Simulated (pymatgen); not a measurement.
# How thermal motion changes the powder pattern of NaHO

NaHO (space group P2₁/m, No. 11); a = 3.345 Å, b = 3.445 Å, c = 5.858 Å and β = 102.6°. The lines were computed for X-rays of 0.1173 Å by kinematic theory, once with the atoms at rest and then with B factors that average 2.34 Å², 4.67 Å² and 9.35 Å². Each pattern is scaled to its strongest line; the right panel compares each line with its height for atoms at rest, relative to the line at the lowest angle.

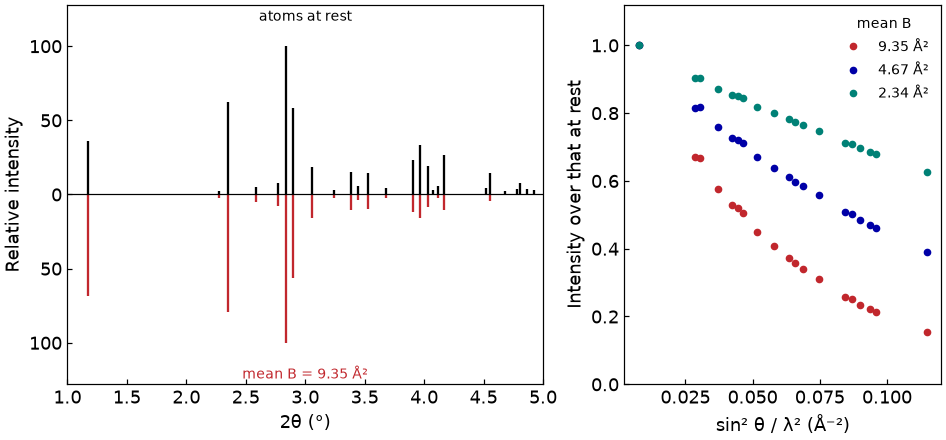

Thermal motion leaves every line where it is and weakens it by exp(−2B sin² θ/λ²), the more the higher the angle. (022) at 4.56°, the line at the highest angle that all runs share, keeps 15 % of its intensity when B averages 9.35 Å², measured against (001) at 1.18°. The formula with that mean B gives 13 %.

What the underlying runs cost (pymatgen, X-ray powder pattern, NaHO): 4 runs, 1.5 s each, on 1 thread of Arm Neoverse V1, shared host.
